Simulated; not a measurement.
# Quasi-harmonic free energies of MgO

Periclase (MgO), cubic, space group Fm3̄m (No. 225). Phonons at six volumes (PBEsol) give the vibrational free energy that is added to the static energy. Triangles mark the minima; the curves are shifted so that they don't overlap.

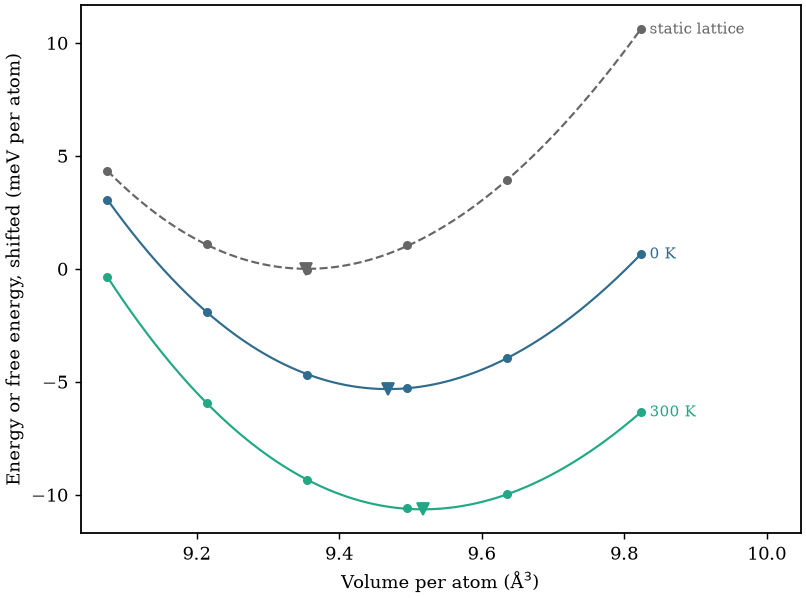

Zero-point vibrations alone move the best volume from 9.35 to 9.47 Å³ per atom, by 1.22 %. At 300 K the minimum lies at 9.52 Å³, 0.5 % above that at 0 K. Where phonons soften on expansion, a larger volume gains entropy, and with temperature that outweighs the elastic cost.

Values given without a source come from calculations.

Measured cost: 55 s on 4 threads of Arm Neoverse V2, shared host (DFPT phonons, PBEsol, MgO, 2 atoms, k-mesh 12×12×12, cutoff 420 eV, q-mesh 4×4×4).
